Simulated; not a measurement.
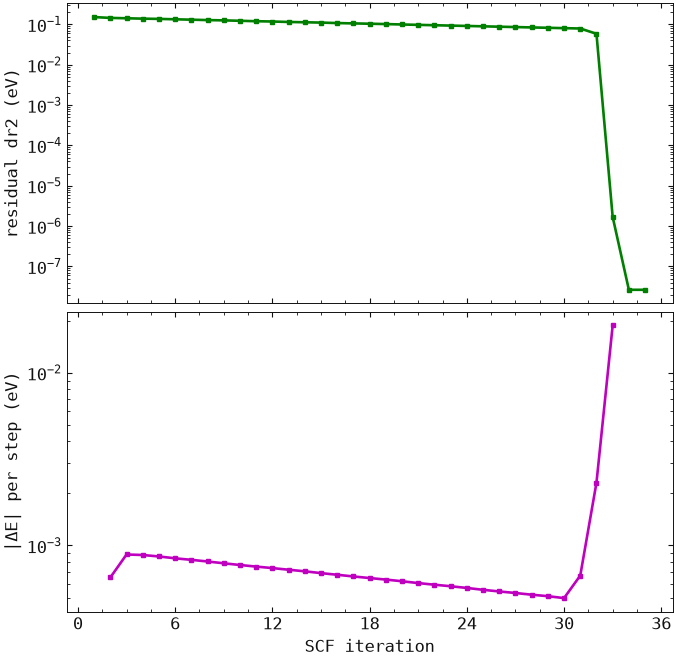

The plot shows the SCF iterations of a calculation: density residual dr2, step-to-step change of the Harris–Foulkes energy. Energy differences below 3 × 10⁻⁶ eV aren't drawn. The starting density is a sum of atomic densities corrected by a trained network.

SiO₂ (12 atoms in the cell), run with an electronic-structure code.

```
crystal:
  lattice:
    - [5.1031981869, 0.0, 0.0]
    - [0.0, 5.1031981869, 0.0]
    - [0.0, 0.0, 7.0526286653]
  atoms:
    - { symbol: Si, position: [0.208490035, 0.208490035, 0.0] }
    - { symbol: Si, position: [0.291509965, 0.708490035, 0.75] }
    - { symbol: Si, position: [0.708490035, 0.291509965, 0.25] }
    - { symbol: Si, position: [0.791509965, 0.791509965, 0.5] }
    - { symbol: O, position: [0.5880820227, 0.7419582626, 0.6722882753] }
    - { symbol: O, position: [0.4119179773, 0.2580417374, 0.1722882753] }
    - { symbol: O, position: [0.7419582626, 0.5880820227, 0.3277117247] }
    - { symbol: O, position: [0.2419582626, 0.9119179773, 0.9222882753] }
    - { symbol: O, position: [0.2580417374, 0.4119179773, 0.8277117247] }
    - { symbol: O, position: [0.0880820227, 0.7580417374, 0.5777117247] }
    - { symbol: O, position: [0.9119179773, 0.2419582626, 0.0777117247] }
    - { symbol: O, position: [0.7580417374, 0.0880820227, 0.4222882753] }
basis:
  ecutwfc: 420
kpoints:
  mp_grid: { grid: [6, 6, 4] }
hamiltonian:
  xc: pbesol
scf:
  occupations: { method: gaussian, width: 0.02 }
  mixing: { algorithm: anderson, beta: 0.005, ndim: 1 }
  max_iter: 60
output:
  forces: true
  eigenvalues: true
  stress: true
```

Launched with:
```bash
dft run input.yaml --threads 2 --pin off --max-ram 5120MiB --backend cpu --events-out ev --progress --plain --runs-dir out
```

**Did the calculation converge?**

Converged, in 35 iterations. Up to iteration 31 density mixing fails to converge: the residual only creeps down, by about 2 % a step, and is still near 0.08. After iteration 31 the program gave up density mixing and went on by direct minimisation of the free energy, which closed the SCF.

**Read the residual at the first and at the last step drawn.**

It starts near 0.2 and ends near 3 × 10⁻⁸ eV.

**Is anything amiss with this input?**

The input holds an odd setting (mixing far too weak). The SCF closed; whether the result suffers can't be told from this run alone.

Timing: the run behind this (12 atoms in its input) needed 56 s of wall time on 2 threads of Arm Neoverse V1, with a peak memory of 0.72 GiB. The host was shared, so the time is rough. The program was a development build.
